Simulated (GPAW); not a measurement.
# The band structure of Li₂S

Li₂S in the cubic space group Fm3̄m, with a = 5.689 Å. These bands were calculated in GPAW with the PBE functional (a plane-wave cutoff of 600 eV). Dots are the computed points. Zero is the top of the valence band.

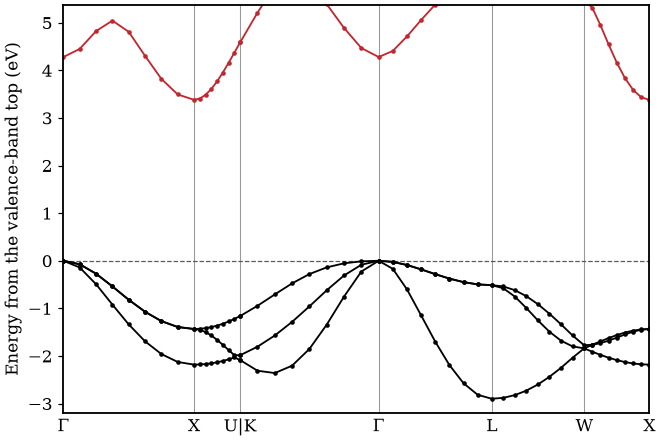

## Exercises

1. Where on the path is the highest filled state?
2. Where does the lowest empty state lie?
3. Is the gap on this path direct, and how large is it?

## Answers

1. At Γ.
2. At X.
3. Indirect, 3.38 eV; the smallest vertical gap is 4.28 eV.

PBE as a rule gives too small a gap, so the measured one is probably larger.

Wall times in the study that this comes from, which may hold more runs than are used here (GPAW, PBE, Li2S, 3 atoms, cutoff 600 eV), all on 4 MPI ranks of Arm Neoverse N1, shared host:

| run | k-mesh | wall time |
| --- | --- | --- |
| SCF | 8×8×8 | 9.2 s |
| bands | – | 11 s |

Each time is that of one step. Some steps read the files of earlier runs, which need not all be listed here.
